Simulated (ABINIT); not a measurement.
# Beyond one shot: NaHO (P2_1/m)

How far does self-consistency move the gap of NaHO (P2_1/m)?

Calculated with ABINIT 10.8.3; LDA and many-body steps on it, plane waves.

## (1) Set-up

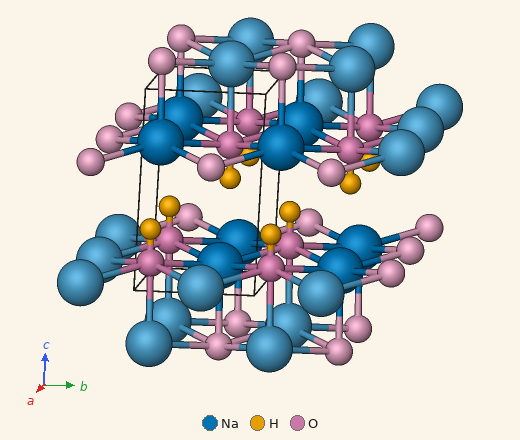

The cell as given, slightly off an axis (sodium blue, hydrogen orange, oxygen pink). 2×2×1 cells are drawn. Some periodic images of atoms are drawn too.

The cell and positions are those that the Materials Project relaxed with its own functionals (PBE, PBE+U or r2SCAN), kept fixed.

## (2) Empty states on the mesh, 4×4×2 mesh, 98 bands

This step: ABINIT 10.8.3; DFT, LDA, plane waves, norm-conserving pseudopotentials.

The sums over transitions need many empty states on a uniform mesh; this step solves for them.

run.abi

```
acell 3*1.0 Angstrom
rprim 
  3.377892849400 0.000000000000 0.000000000000
  0.000000000000 3.372063600000 0.000000000000
  -1.555168605400 0.000000000000 5.386956247000
ntypat 3
znucl 11 1 8
natom 6
typat 1 1 2 2 3 3
xred 
  0.667027160000 0.250000000000 0.818371550000
  0.332972840000 0.750000000000 0.181628450000
  0.959471820000 0.250000000000 0.419055050000
  0.040528180000 0.750000000000 0.580944950000
  0.146226840000 0.750000000000 0.759474810000
  0.853773160000 0.250000000000 0.240525190000
pp_dirpath "pseudos"
pseudos "Na.upf, H.upf, O.upf"
ecut 38
ngkpt 4 4 2
nshiftk 1
shiftk 0 0 0
kptopt 1
chksymbreak 0
iscf -2
irdden 1
istwfk *1
nband 98
nbdbuf 8
tolwfr 1e-09
nstep 60
prtvol 0
indata_prefix "in"
outdata_prefix "out"
tmpdata_prefix "tmp"
```

Started as:

```bash
$ OMP_NUM_THREADS=1 mpirun -n 8 abinit run.abi > log
```

Numbers of over 12 decimals in the logs are rounded to 6 here.

What it wrote:

```text
.Version 10.8.3 of ABINIT. v10.8.2 released Aug 2026.

 Symmetries : space group P2_1/m (# 11); Bravais mP (primitive monocl.)
[... echo of the input left out ...]
== DATASET  1 ==================================================================
-   mpi_nproc: 8, omp_nthreads: 1 (-1 if OMP is not activated)

--- !DatasetInfo
iteration_state: {dtset: 1, }
dimensions: {natom: 6, nkpt: 18, mband: 98, nsppol: 1, nspinor: 1, nspden: 1, mpw: 4656, }
cutoff_energies: {ecut:  38.0, pawecutdg:  -1.0, }
[...]
2.11747    2.15508    2.15884    2.16396    2.19960    2.20744    2.21121    2.25753
   2.26017    2.29380    2.29538    2.30562    2.32612    2.33371    2.34552    2.37994
   2.38354    2.38815
 prteigrs : prtvol=0 or 1, do not print more k-points.

== END DATASET(S) ==============================================================
================================================================================

 -outvars: echo values of variables after computation  --------
            nband          98
             nkpt          18
          spgroup          11
 [... the other variables as echoed above ...]

 Calculation completed.
```

Run time: 66 s. Hardware: 8 MPI ranks of Arm Neoverse N1, shared host; peak memory 0.64 GiB.

This step gave:

- gap: 2.933 eV
- k of the valence top: 0, 0, 0
- k of the conduction bottom: 0, 0, 0
- least direct gap: 2.933 eV
- k points computed: 18
- lowest point of the top converged band, above the valence top: 60.2553 eV

On this mesh the gap is 2.933 eV.

The density comes from a self-consistent run that is not shown.

## (3) Screening, 4×4×2 mesh, 90 bands, screening to 130.6 eV

The RPA dielectric matrix is built and inverted for each q.

This step: RPA screening on LDA, plane waves, norm-conserving pseudopotentials.

run.abi, as its differences from that of step 2:

```diff
@@ -24,10 +24,11 @@
 chksymbreak 0
-iscf -2
-irdden 1
 istwfk *1
-nband 98
-nbdbuf 8
-tolwfr 1e-09
-nstep 60
-prtvol 0
+occopt 1
+irdwfk 1
+optdriver 3
+nband 90
+ecuteps 4.8
+inclvkb 2
+awtr 1
+symchi 1
 indata_prefix "in"
```

What it wrote:

```text
.Version 10.8.3 of ABINIT. v10.8.2 released Aug 2026.

 Symmetries : space group P2_1/m (# 11); Bravais mP (primitive monocl.)
[... echo of the input left out ...]
== DATASET  1 ==================================================================
-   mpi_nproc: 8, omp_nthreads: 1 (-1 if OMP is not activated)

--- !DatasetInfo
iteration_state: {dtset: 1, }
dimensions: {natom: 6, nkpt: 18, mband: 90, nsppol: 1, nspinor: 1, nspden: 1, mpw: 4656, }
cutoff_energies: {ecut:  38.0, pawecutdg:  -1.0, }
electrons: {nelect:   3.20000000E+01, charge:   0.00000000E+00, occopt:   1.00000000E+00, tsmear:   1.00000000E-02, }

 SCREENING: Calculation of the susceptibility and dielectric matrices

 Based on a program developped by R.W. Godby, V. Olevano, G. Onida, and L. Reining.
 Incorporated in ABINIT by V. Olevano, G.-M. Rignanese, and M. Torrent.
.Using double precision arithmetic ; gwpc =  8

[... cell and pseudopotentials left out ...]
--------------------------------------------------------------------------------

 ==== K-mesh for the wavefunctions ====
 Number of points in the irreducible wedge :    18
[... list of points left out ...]
 Together with  4 symmetry operations and time-reversal symmetry
 yields    32 points in the full Brillouin Zone.

 ==== Q-mesh for the screening function ====
 Number of points in the irreducible wedge :    18
[... list of points left out ...]
 Together with  4 symmetry operations and time-reversal symmetry
 yields    32 points in the full Brillouin Zone.

 setmesh: FFT mesh size selected  =    24x   24x   40
          total number of points  =        23040

 vcoul_init : cutoff-mode = AUXILIARY_FUNCTION
 q-points for optical limit:   1
     1)      0.000010    0.000020    0.000030

- screening: taking advantage of time-reversal symmetry
- Maximum band index for partially occupied states nbvw = 16
- Remaining bands to be divided among processors   nbcw = 74
- Number of bands treated by each node ~9

 Number of electrons calculated from density =   32.0000; Expected =   32.0000
 average of density, n =  0.077280
 r_s =    1.4564
 omega_plasma =   26.8157 [eV]

 calculating chi0 at frequencies [eV] :
  1    0.000000E+00    0.000000E+00
  2    0.000000E+00    2.681574E+01

--------------------------------------------------------------------------------
  q-point number  1        q = ( 0.000000, 0.000000, 0.000000) [r.l.u.]
--------------------------------------------------------------------------------
[... chi0 elements left out ...]
 For q-point:  0.000010 0.000020 0.000030
  dielectric constant =   2.3948
  dielectric constant without local fields =   2.6353

  Average fulfillment of the sum rule on Im[epsilon] for q-point    1 :     47.52  [%]
[... wings left out ...]
  q-point number  2        q = ( 0.250000, 0.000000, 0.000000) [r.l.u.]
--------------------------------------------------------------------------------
[... chi0 elements left out ...]
  Average fulfillment of the sum rule on Im[epsilon] for q-point    2 :     55.71  [%]

 [... 16 further q-points ...]
```

Run time: 1.9 min. Hardware: 8 MPI ranks; peak memory 2.4 GiB; 15 min of CPU time.

This step gave:

```
ε∞ with local fields, on this mesh, along the program's q direction : 2.395
the same without local fields                                       : 2.635
plasma frequency                                                    : 26.82 eV
plane waves in the screening matrix                                 : 201
```

Local fields lower ε∞ by 9 %. On a Γ-centred mesh this coarse the value itself is usually too large, while a short band sum pulls it down.

## (4) G0W0

The self-energy is evaluated for the states that the input lists, and the levels follow from it, in one-shot runs by the linearised quasiparticle equation.

This step: G0W0 on LDA, plane waves, norm-conserving pseudopotentials.

run.abi, as its differences from that of step 3:

```diff
@@ -27,8 +27,15 @@
 irdwfk 1
-optdriver 3
+optdriver 4
 nband 90
+gwcalctyp 0
+ecutsigx 38
+symsigma 1
+nkptgw 1
+kptgw 
+  0.0000000000 0.0000000000 0.0000000000
+bdgw 
+  15 18
 ecuteps 4.8
-inclvkb 2
-awtr 1
-symchi 1
+irdscr 1
+ppmodel 1
 indata_prefix "in"
```

What it wrote:

```text
.Version 10.8.3 of ABINIT. v10.8.2 released Aug 2026.

 Symmetries : space group P2_1/m (# 11); Bravais mP (primitive monocl.)
[... echo of the input left out ...]
== DATASET  1 ==================================================================
-   mpi_nproc: 8, omp_nthreads: 1 (-1 if OMP is not activated)

--- !DatasetInfo
iteration_state: {dtset: 1, }
dimensions: {natom: 6, nkpt: 18, mband: 90, nsppol: 1, nspinor: 1, nspden: 1, mpw: 4656, }
cutoff_energies: {ecut:  38.0, pawecutdg:  -1.0, }
electrons: {nelect:   3.20000000E+01, charge:   0.00000000E+00, occopt:   1.00000000E+00, tsmear:   1.00000000E-02, }

 SIGMA: Calculation of the GW corrections

 Based on a program developped by R.W. Godby, V. Olevano, G. Onida, and L. Reining.
 Incorporated in ABINIT by V. Olevano, G.-M. Rignanese, and M. Torrent.
.Using double precision arithmetic ; gwpc =  8

[... cell and pseudopotentials left out ...]
--------------------------------------------------------------------------------

 ==== K-mesh for the wavefunctions ====
 Number of points in the irreducible wedge :    18
[... list of points left out ...]
 Together with  4 symmetry operations and time-reversal symmetry
 yields    32 points in the full Brillouin Zone.

 ==== Q-mesh for screening function ====
 Number of points in the irreducible wedge :    18
[... list of points left out ...]
 Together with  4 symmetry operations and time-reversal symmetry
 yields    32 points in the full Brillouin Zone.

 vcoul_init : cutoff-mode = AUXILIARY_FUNCTION
 q-points for optical limit:   1
     1)      0.000010    0.000020    0.000030
 setmesh: FFT mesh size selected  =    36x   36x   60
          total number of points  =        77760

 Number of electrons calculated from density =   32.0000; Expected =   32.0000
 average of density, n =  0.077280
 r_s =    1.4564
 omega_plasma =   26.8157 [eV]

 === KS Band Gaps ===
  >>>> For spin  1
   Minimum direct gap =   2.9329 [eV], located at k-point      :   0.0000  0.0000  0.0000
   Fundamental gap    =   2.9329 [eV], Top of valence bands at :   0.0000  0.0000  0.0000
                                       Bottom of conduction at :   0.0000  0.0000  0.0000
 SIGMA fundamental parameters:
 PLASMON POLE MODEL  1
 number of plane-waves for SigmaX                 4635
 number of plane-waves for SigmaC and W            201
 number of plane-waves for wavefunctions          4635
 number of bands                                    90
 number of independent spin polarizations            1
 number of spinorial components                      1
 number of k-points in IBZ                          18
 number of q-points in IBZ                          18
 number of symmetry operations                       4
 number of k-points in BZ                           32
 number of q-points in BZ                           32
 number of frequencies for dSigma/dE                 9
 frequency step for dSigma/dE [eV]                0.25
 number of omega for Sigma on real axis              0
 max omega for Sigma on real axis  [eV]           0.00
 zcut for avoiding poles [eV]                     0.10

 EPSILON^-1 parameters (SCR file):
 dimension of the eps^-1 matrix on file            201
 dimension of the eps^-1 matrix used               201
 number of plane-waves for wavefunctions          4635
 number of bands                                    90
 number of q-points in IBZ                          18
 number of frequencies                               2
 number of real frequencies                          1
 number of imag frequencies                          1

 matrix elements of self-energy operator (all in [eV])

 Perturbative Calculation

--- !SelfEnergy_ee
iteration_state: {dtset: 1, }
kpoint     : [   0.000,    0.000,    0.000, ]
spin       : 1
KS_gap     :    2.933
QP_gap     :    5.818
Delta_QP_KS:    2.885
data: !SigmaeeData |
     Band     E0 <VxcDFT>   SigX SigC(E0)      Z dSigC/dE  Sig(E)    E-E0       E
       15  -0.566 -18.933 -24.972   4.244   0.792  -0.262 -20.356  -1.422  -1.989
       16  -0.356 -19.230 -25.098   4.191   0.792  -0.263 -20.558  -1.328  -1.684
       17   2.577 -10.275  -5.723  -2.757   0.867  -0.153  -8.718   1.557   4.135
       18   8.167  -9.751  -4.415  -3.146   0.867  -0.154  -7.854   1.897  10.065

== END DATASET(S) ==============================================================
================================================================================

 -outvars: echo values of variables after computation  --------
           etotal      0.0000000000E+00
            nband          90
             nkpt          18
          spgroup          11
 [... the other variables as echoed above ...]

 Calculation completed.
```

Elapsed: 8.4 s, on 8 MPI ranks; peak memory 1.4 GiB.

Numbers from this step:

| Property | Result |
| --- | --- |
| G0W0 gap on the points computed | 5.819 eV |
| starting gap on the mesh | 2.933 eV |
| k of the valence top | 0, 0, 0 |
| k of the conduction bottom | 0, 0, 0 |
| Z at the valence top | 0.792 |
| Z at the conduction bottom | 0.867 |
| least direct G0W0 gap on the computed points | 5.819 eV |

The gap on the mesh goes from 2.93 eV to 5.82 eV, a correction of +2.89 eV.

## (5) evGW0, cycle 1

This step: evGW0 on LDA, plane waves, norm-conserving pseudopotentials.

run.abi, as its differences from that of step 4:

```diff
@@ -29,10 +29,44 @@
 nband 90
-gwcalctyp 0
+gwcalctyp 10
 ecutsigx 38
 symsigma 1
-nkptgw 1
+nkptgw 18
 kptgw 
   0.0000000000 0.0000000000 0.0000000000
+  0.2500000000 0.0000000000 0.0000000000
+  0.5000000000 0.0000000000 0.0000000000
+  0.0000000000 0.2500000000 0.0000000000
+  0.2500000000 0.2500000000 0.0000000000
+  0.5000000000 0.2500000000 0.0000000000
+  0.0000000000 0.5000000000 0.0000000000
+  0.2500000000 0.5000000000 0.0000000000
+  0.5000000000 0.5000000000 0.0000000000
+  0.0000000000 0.0000000000 0.5000000000
+  0.2500000000 0.0000000000 0.5000000000
+  0.5000000000 0.0000000000 0.5000000000
+  0.0000000000 0.2500000000 0.5000000000
+  0.2500000000 0.2500000000 0.5000000000
+  0.5000000000 0.2500000000 0.5000000000
+  0.0000000000 0.5000000000 0.5000000000
+  0.2500000000 0.5000000000 0.5000000000
+  0.5000000000 0.5000000000 0.5000000000
 bdgw 
-  15 18
+  11 20
+  11 20
+  11 20
+  11 20
+  11 20
+  11 20
+  11 20
+  11 20
+  11 20
+  11 20
+  11 20
+  11 20
+  11 20
+  11 20
+  11 20
+  11 20
+  11 20
+  11 20
 ecuteps 4.8
```

What it wrote:

```text
.Version 10.8.3 of ABINIT. v10.8.2 released Aug 2026.

 Symmetries : space group P2_1/m (# 11); Bravais mP (primitive monocl.)
[... echo of the input left out ...]
== DATASET  1 ==================================================================
-   mpi_nproc: 8, omp_nthreads: 1 (-1 if OMP is not activated)

--- !DatasetInfo
iteration_state: {dtset: 1, }
dimensions: {natom: 6, nkpt: 18, mband: 90, nsppol: 1, nspinor: 1, nspden: 1, mpw: 4656, }
cutoff_energies: {ecut:  38.0, pawecutdg:  -1.0, }
electrons: {nelect:   3.20000000E+01, charge:   0.00000000E+00, occopt:   1.00000000E+00, tsmear:   1.00000000E-02, }

 SIGMA: Calculation of the GW corrections

 Based on a program developped by R.W. Godby, V. Olevano, G. Onida, and L. Reining.
 Incorporated in ABINIT by V. Olevano, G.-M. Rignanese, and M. Torrent.
.Using double precision arithmetic ; gwpc =  8

[... cell and pseudopotentials left out ...]
--------------------------------------------------------------------------------

 ==== K-mesh for the wavefunctions ====
 Number of points in the irreducible wedge :    18
[... list of points left out ...]
 Together with  4 symmetry operations and time-reversal symmetry
 yields    32 points in the full Brillouin Zone.

 ==== Q-mesh for screening function ====
 Number of points in the irreducible wedge :    18
[... list of points left out ...]
 Together with  4 symmetry operations and time-reversal symmetry
 yields    32 points in the full Brillouin Zone.

 vcoul_init : cutoff-mode = AUXILIARY_FUNCTION
 q-points for optical limit:   1
     1)      0.000010    0.000020    0.000030
 setmesh: FFT mesh size selected  =    36x   36x   60
          total number of points  =        77760

 Number of electrons calculated from density =   32.0000; Expected =   32.0000
[...]
spin       : 1
KS_gap     :    7.872
QP_gap     :   11.309
Delta_QP_KS:    3.437
data: !SigmaeeData |
     Band     E_DFT   <VxcDFT>   E(N-1)  <Hhartree>   SigX  SigC[E(N-1)]    Z     dSigC/dE  Sig[E(N)]  DeltaE  E(N)_pert E(N)_diago
[...]
--- !SelfEnergy_ee
iteration_state: {dtset: 1, }
kpoint     : [   0.500,    0.500,    0.500, ]
spin       : 1
KS_gap     :    9.370
QP_gap     :   12.665
Delta_QP_KS:    3.295
data: !SigmaeeData |
     Band     E_DFT   <VxcDFT>   E(N-1)  <Hhartree>   SigX  SigC[E(N-1)]    Z     dSigC/dE  Sig[E(N)]  DeltaE  E(N)_pert E(N)_diago
[...]
19     8.359   -11.049     8.359    19.408    -5.311    -3.318     0.855    -0.169    -8.980     2.069    10.428    10.778
       20     8.359   -11.049     8.359    19.408    -5.311    -3.318     0.855    -0.169    -8.980     2.069    10.428    10.778

 New Fermi energy :        4.299690E-02 Ha ,    1.170005E+00 eV

 === QP Band Gaps ===
  >>>> For spin  1
   Minimum direct gap =   6.4050 [eV], located at k-point      :   0.0000  0.0000  0.0000
   Fundamental gap    =   6.4050 [eV], Top of valence bands at :   0.0000  0.0000  0.0000
                                       Bottom of conduction at :   0.0000  0.0000  0.0000

 writing QP data on file : out_QPS

 Convergence of QP corrections
 >>>>> For spin  1 <<<<<
.  kptgw no:  1; Maximum DeltaE = (   0.000   0.000) for band index:  9
.  kptgw no:  2; Maximum DeltaE = (   1.746  -0.000) for band index: 10
.  kptgw no:  3; Maximum DeltaE = (   2.305  -0.035) for band index: 10
[...]
.  kptgw no: 17; Maximum DeltaE = (  -1.966  -0.000) for band index:  1
.  kptgw no: 18; Maximum DeltaE = (   1.908   0.001) for band index:  9

== END DATASET(S) ==============================================================
================================================================================

 -outvars: echo values of variables after computation  --------
           etotal      0.0000000000E+00
            nband          90
             nkpt          18
          spgroup          11
 [... the other variables as echoed above ...]

 Calculation completed.
```

The job ended after 3.9 min (8 MPI ranks; peak memory 3.2 GiB).

Numbers from this step:

| Quantity | Value |
| --- | --- |
| quasiparticle gap on the mesh | 6.406 eV |
| gap of the density functional on the mesh | 2.933 eV |
| k of the valence top | 0, 0, 0 |
| k of the conduction bottom | 0, 0, 0 |
| Z at the valence top | 0.792 |
| Z at the conduction bottom | 0.867 |
| least direct quasiparticle gap on the computed points | 6.406 eV |

Against G0W0 in ABINIT (4×4×2 mesh, 90 bands, screening to 130.6 eV, Godby-Needs plasmon pole), the gap moves by +0.587 eV. This first cycle still uses the starting levels; it takes the full correction, at all points of the mesh, and its linearised value is 5.819 eV.

## (6) evGW0, cycle 2

The corrected levels of the last cycle go back in.

run.abi, as its differences from that of step 5:

```diff
@@ -74,2 +74,3 @@
 ppmodel 1
+irdqps 1
 indata_prefix "in"
```

What it wrote:

```text
.Version 10.8.3 of ABINIT. v10.8.2 released Aug 2026.

 Symmetries : space group P2_1/m (# 11); Bravais mP (primitive monocl.)
[... echo of the input left out ...]
== DATASET  1 ==================================================================
-   mpi_nproc: 8, omp_nthreads: 1 (-1 if OMP is not activated)

--- !DatasetInfo
iteration_state: {dtset: 1, }
dimensions: {natom: 6, nkpt: 18, mband: 90, nsppol: 1, nspinor: 1, nspden: 1, mpw: 4656, }
cutoff_energies: {ecut:  38.0, pawecutdg:  -1.0, }
[...]
.  kptgw no:  3; Maximum DeltaE = (  -0.187   0.001) for band index: 10
[...]
.  kptgw no: 17; Maximum DeltaE = (  -0.202   0.001) for band index: 10
.  kptgw no: 18; Maximum DeltaE = (  -0.143   0.000) for band index:  9

== END DATASET(S) ==============================================================
================================================================================

 -outvars: echo values of variables after computation  --------
           etotal      0.0000000000E+00
            nband          90
             nkpt          18
          spgroup          11
 [... the other variables as echoed above ...]

 Calculation completed.
```

Run time: 3.6 min. Hardware: 8 MPI ranks; peak memory 3.2 GiB.

This step gave:

```
quasiparticle gap on the mesh                         : 6.274 eV
gap of the density functional on the mesh             : 2.933 eV
k of the valence top                                  : 0, 0, 0
k of the conduction bottom                            : 0, 0, 0
least direct quasiparticle gap on the computed points : 6.274 eV
```

Against the cycle before, the gap moves by −0.132 eV.

[end of part 1 of 3]

[Paths, hosts, dates, memory and timing lines, banners, echoed tables and standing remarks are left out of the program output.]

[Logs are printed without paths, hosts, clocks, repeated set-up lines and the standing remarks that a program may print on its own settings, such as how far it seeks lower states.]

[Runs of the session that timed out or met a known fault of the program may be left out.]

[Hosts, paths, dates, database ids (printed as entryN), source tags and the programs' standing remarks are cut or masked in the printed files.]

[G0W0 gaps are taken among the corrected bands and points alone; a level outside them can change the order at an edge.]

[Where the unnamed code stands beside ABINIT at settings called matched, ABINIT's density can come from a denser mesh and the files from another edition; pairs whose starting gaps differed by over 0.03 eV were left out, so agreement reads better than it is.]
